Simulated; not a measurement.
Single-point calculation of Mo2N

- system: Mo2N (6 atoms in the cell)
- method: DFT PBE, scalar-relativistic, plane waves, PAW, no spin polarisation

The structure derives from an entry of the Crystallography Open Database. Figures and captions count atoms from 1; the log counts them from 0 in places.

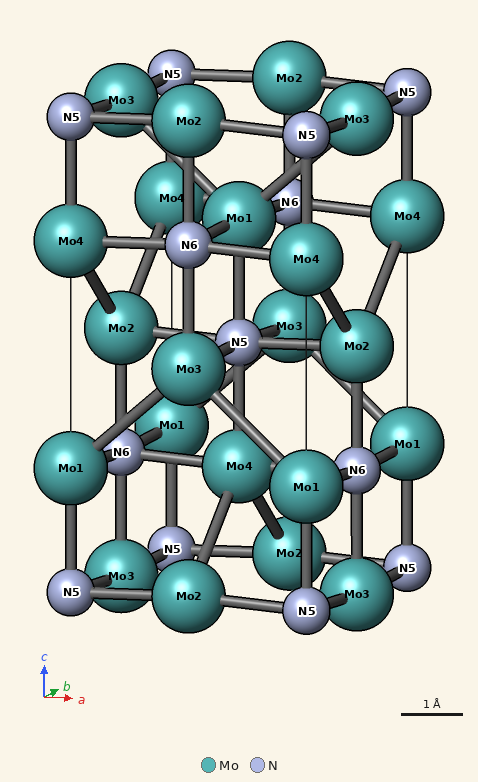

*The input geometry (ball-and-stick view of the cell 2 times as large as that of the calculation, set on its symmetry axes, seen slightly off an axis; atoms are numbered from 1 in the order of the input). An atom can appear more than once, as a periodic image.*

The input:
```yaml
crystal:
  lattice:
    - [-2.1267205542, 2.1267205542, 4.0147030814]
    - [2.1267205542, -2.1267205542, 4.0147030814]
    - [2.1267205542, 2.1267205542, -4.0147030814]
  atoms:
    - { symbol: Mo, position: [0.2606816706, 0.2606816706, 0.0] }
    - { symbol: Mo, position: [0.0106816706, 0.5106816706, 0.5] }
    - { symbol: Mo, position: [0.4893183294, 0.9893183294, 0.5] }
    - { symbol: Mo, position: [0.7393183294, 0.7393183294, 0.0] }
    - { symbol: "N", position: [0.0, 0.0, 0.0] }
    - { symbol: "N", position: [0.75, 0.25, 0.5] }
basis:
  ecutwfc: 420
kpoints:
  mp_grid: { grid: [18, 18, 18] }
hamiltonian:
  xc: pbe
scf:
  occupations: { method: gaussian, width: 0.15 }
output:
  forces: true
  stress: true
  eigenvalues: true
  write_density: true
  write_potential: true
  elf: true
  volumetric_format: npy
```

Hardware: 1 thread of Arm Neoverse V2, 24 GiB of memory available, shared host.

Run as:
```bash
dft run input.yaml --threads 1 --pin off --max-ram 2560MiB --backend cpu --events-out ev --progress --plain --runs-dir out
```

Output:
```
Engine: dft, aarch64-unknown-linux-gnu
Pseudopotentials: kind: paw
Pseudopotential: Mo, paw, valence charge 14, recommended cutoff 420 eV (normal), Mo.paw
Pseudopotential: N, paw, valence charge 5, recommended cutoff 420 eV (normal), N.paw
Functional definition: PBE
  parameter kappa = 0.804
  parameter beta = 0.06672455060314922
  exchange = pbe_x(kappa = kappa, mu = beta*pi^2/3)
  correlation = pbe_c(beta = beta)
Crystal: 6 atoms, lattice volume = 72.633 Å³
Basis set: ecut = 420 eV, 1405 PW (Γ), exchange–correlation on 72×72×72 points (8 copies of the dense FFT grid, shifted against one another)
Bands: 40, of which v1, the nominal top of the filled ones, is band 33 counted from 1 (32 counted from 0)
Symmetry: 16 space group operations
Space group: I41/amd (ITA 141), of the structure as read, at distance tolerance 4.2e-5 Å
k-points: 480 of 5832
Non-local potential: Mo, projectors of the file, l = 0: 3, l = 1: 2, l = 2: 2, l = 3: 1
Non-local potential: N, projectors of the file, l = 0: 2, l = 1: 2, l = 2: 1
PAW form: soft (Blöchl's): semilocal exchange-correlation on the pseudo side does not see the compensation charge
PAW one-centre angular grid: Mo, 590 points (default); XC on 64 Gauss nodes
PAW one-centre angular grid: N, 110 points (default); XC on 64 Gauss nodes
Initial density: superposition of atomic densities (neutral atoms: chi_scale 0, normalization atom), corrected by the library's trained network
Initial wavefunctions: pseudopotential atomic-orbital guess
Functional: x = pbe(κ = 0.804, μ = 0.2195149727645171), c = pbe(β = 0.06672455060314922)
SCF iter   1: F=—  HF=-20593.732074 eV  |F-HF|=—  |Δ(HF+E_count)|=         —  Δρ=4.81e-3  dr2=7.32e-3  ethr=1.77e-3  ⟨swp⟩=5.0  Hψ=68240  notcnv=0
preconditioner: auto → Kerker (q_TF=auto, 2.685 Å⁻¹)  [metal: Δε(μ)=0.002 eV  Ē_g=6.966 eV  σ=0.150 eV  W_gap=0.01  n_scr=22 (ndim 8)  ℏωp=25.4 eV  f_vac=0.000  D(μ)=4.33/eV (n_scr^D=36)]
SCF iter   2: F=—  HF=-20593.734183 eV  |F-HF|=—  |Δ(HF+E_count)|=   2.11e-3  Δρ=2.67e-3  dr2=1.99e-3  ethr=1.11e-5  ⟨swp⟩=2.1  Hψ=31975  notcnv=0
SCF iter   3: F=—  HF=-20593.735193 eV  |F-HF|=—  |Δ(HF+E_count)|=   1.01e-3  Δρ=4.16e-4  dr2=8.90e-5  ethr=3.01e-6  ⟨swp⟩=2.5  Hψ=29009  notcnv=0
SCF iter   4: F=—  HF=-20593.735195 eV  |F-HF|=—  |Δ(HF+E_count)|=   2.21e-6  Δρ=8.83e-5  dr2=3.71e-6  ethr=1.35e-7  ⟨swp⟩=2.5  Hψ=28387  notcnv=0
iter 5 did not close the SCF: its close was put off for the readings that it lacked (scf_convergence_deferred on its scf_iter line)
SCF iter   5: F=-20593.735196 eV  HF=-20593.735196 eV  |F-HF|=1.50e-8  |Δ(HF+E_count)|=   6.84e-7  Δρ=1.22e-5  dr2=6.10e-8  ethr=5.62e-9  ⟨swp⟩=2.1  Hψ=26226  notcnv=0
SCF iter   6: F=-20593.735196 eV  HF=-20593.735196 eV  |F-HF|=2.11e-10  |Δ(HF+E_count)|=   2.96e-8  Δρ=1.76e-6  dr2=1.24e-9  ethr=9.24e-11  ⟨swp⟩=8.2  Hψ=119765  notcnv=0
SCF 1 converged in 6 iterations: F = -20593.735196 eV  dr2 = 1.24e-9
  greatest PAW one-centre occupation: 0.998 electrons in one spin orbital (limit 2), on the Mo atom at site 2 (counted from 0), in its partial waves of l = 0
```

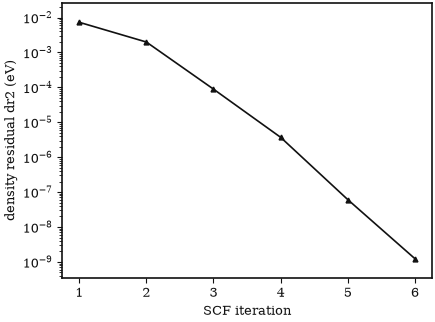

*Convergence of the self-consistent field: density residual dr2 against the SCF iteration.*

The residual falls at every step.

```
SCF converged after 6 iterations
Free energy (F): -20593.735196 eV
Harris-Foulkes:  -20593.735196 eV  (|F-HF|=2.11e-10)
Internal energy: -20593.686287 eV  (E = F + TS)
E sigma→0 (E₀):  -20593.710742 eV
Entropy (-TS):   -0.048908 eV (-8.151 meV/atom)
Fermi energy:    20.780531 eV
--- Per-component energies (eV) ---
  E_band       = -170.897583
  E_kinetic    = 2030.185220
  E_local      = -3430.820144  (includes V_loc(G=0)·N_el)
  E_nonlocal   = 660.843809
  E_hartree    = 1126.251493
  E_xc         = -855.411665
  E_vxc        = -1070.833484  (∫ρ·V_xc dr)
  E_paw        = -13058.936292  (= ΣΔE_a)
  E_vpaw       = -612.776547  (= ΣTr[D̂ρ^β])
  E_aug_tail   = 0.000415  (compensation charges beyond the density's cutoff)
  E_ewald      = -7065.799124
  E_smearing   = -0.048908  (= −TS)
  E_closure    = -0.000000  (closes the sum)
  Σ components = -20593.735196   (vs F -20593.735196, Δ=0.00e0)
--- Forces (eV/Å), atoms counted from 1 ---
  atom   1  Mo     0.00000000    -0.00000000     0.01398059
  atom   2  Mo     0.00000000     0.00000000     0.01398059
  atom   3  Mo    -0.00000000     0.00000000    -0.01398059
  atom   4  Mo     0.00000000     0.00000000    -0.01398059
  atom   5  N     -0.00000000     0.00000000     0.00000000
  atom   6  N      0.00000000    -0.00000000     0.00000000
  max |Σ_I F_I| component: 3.47e-18 eV/Å
--- Stress (GPa, compression-positive) ---
        0.027169       0.000000       0.000000
        0.000000       0.027169      -0.000000
        0.000000      -0.000000       0.086342
  P = ⅓ Tr σ = 0.0469 GPa (0.469 kbar)
--- Band table (eV; the first three rows and the last of 480) ---
  k-point 0: bands = ["-40.9779", "-40.7966", "-40.7878", "-40.7570", "-15.4898", "-15.2574", "-15.2574", "-15.2518", "-15.2518", "-15.0142", "-14.9988", "-14.8470", "-14.8470", "-14.6067", "-14.4172", "-14.4172", "3.2965", "3.8607", "13.9350", "14.9159", "14.9159", "15.2084", "15.3718", "15.4800", "15.4800", "15.6730", "16.3261", "18.6639", "18.6639", "19.3427", "19.8871", "19.8871", "20.1930", "20.1930", "20.4412", "21.0830", "22.4780", "23.1306", "23.1741", "23.2811"]
  k-point 1: bands = ["-40.9751", "-40.7976", "-40.7890", "-40.7576", "-15.4832", "-15.2785", "-15.2780", "-15.2475", "-15.2398", "-15.0008", "-14.9950", "-14.8401", "-14.8373", "-14.6122", "-14.4304", "-14.4178", "3.3379", "3.8944", "13.9009", "14.6878", "14.7943", "15.3086", "15.3682", "15.3762", "15.4717", "15.8163", "16.3784", "18.6312", "18.6954", "19.2378", "19.6291", "19.9693", "20.0873", "20.1931", "20.7920", "21.2096", "22.6872", "22.7444", "23.0638", "23.2108"]
  k-point 2: bands = ["-40.9670", "-40.8007", "-40.7924", "-40.7593", "-15.4632", "-15.3380", "-15.3310", "-15.2192", "-15.2057", "-15.0158", "-14.9571", "-14.8198", "-14.8078", "-14.6285", "-14.4666", "-14.4195", "3.4589", "3.9922", "13.8005", "14.2820", "14.5378", "15.0668", "15.2045", "15.3429", "15.6255", "16.1106", "16.5544", "18.5435", "18.7893", "19.0478", "19.2990", "19.8693", "20.1935", "20.2118", "21.3331", "21.4812", "22.1464", "22.7850", "23.0634", "23.2754"]
  k-point 479: bands = ["-40.8730", "-40.8730", "-40.7876", "-40.7876", "-15.5020", "-15.5020", "-15.0957", "-15.0957", "-15.0608", "-15.0608", "-14.9663", "-14.9663", "-14.7149", "-14.7149", "-14.4876", "-14.4876", "3.6327", "3.6327", "14.2632", "14.2632", "15.0884", "15.0884", "15.8632", "15.8632", "15.8755", "15.8755", "16.7480", "16.7480", "17.1694", "17.1694", "20.7608", "20.7608", "20.9042", "20.9042", "21.3626", "21.3626", "22.4942", "22.4942", "23.2333", "23.2333"]
```

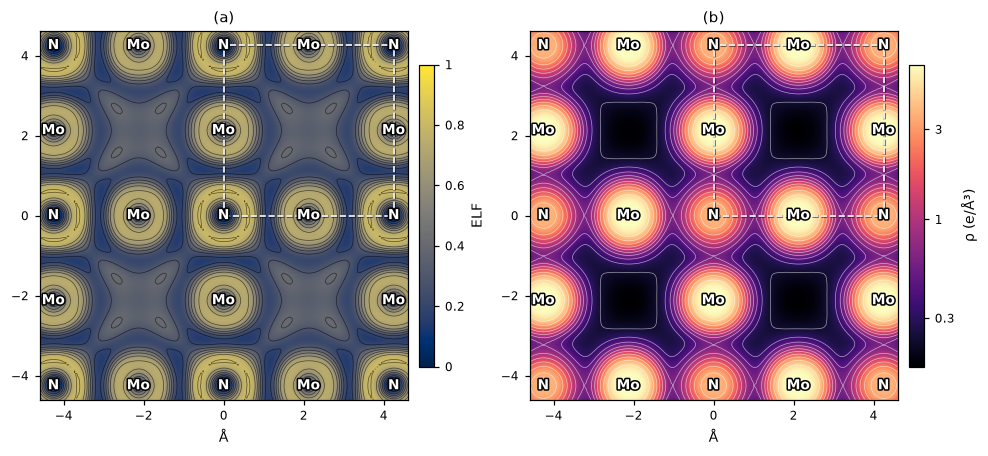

*(a) electron localisation function; (b) valence charge density (pseudo) on the (001) plane of the conventional cell.*

Atoms in the plane: Mo and N. Away from the nuclei the density in this plane falls to 0.17 e/Å³ at its lowest. The strong features right at Mo lie inside the PAW spheres (semicore, d or f shells) and say nothing about bonding. In a PAW calculation such maps are meaningful between the atoms, not at the nuclei.

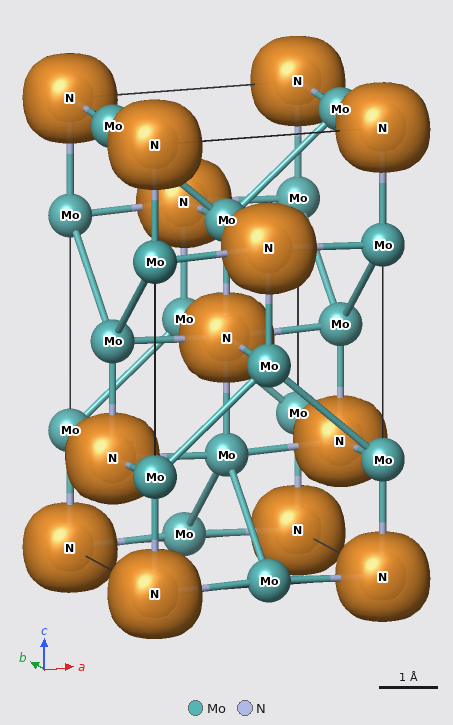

*Isosurface of the electron localisation function at 0.65 (orange), seen slightly off an axis. Only the valence region is drawn (cores and ρ < 0.01 e/Å³ removed). Sticks mark near contacts. The outline is the cell set on symmetry axes.*

Along the contacts the grid gives the following. Mo–N (2.09 Å): the ELF peaks at about 0.80 in the valence shell of N, 0.6 Å from its nucleus, and drops to about 0.20 between the two atoms (a polar contact without a shared pair, in a metal). Mo–Mo (2.81 Å): the ELF is about 0.40 at the midpoint; no shared electron pair.

Key numbers:

```tsv
quantity	value
outcome	converged
space group (tolerance 0.01 Å)	I4₁/amd (141)
electrons treated	66
free energy	−20593.7352 eV
Fermi energy	20.781 eV
gap on the k-point mesh	none (metallic)
pressure	0.05 GPa
largest force (length of the vector)	0.014 eV/Å
wall time	87 s
peak memory	1 GiB
```
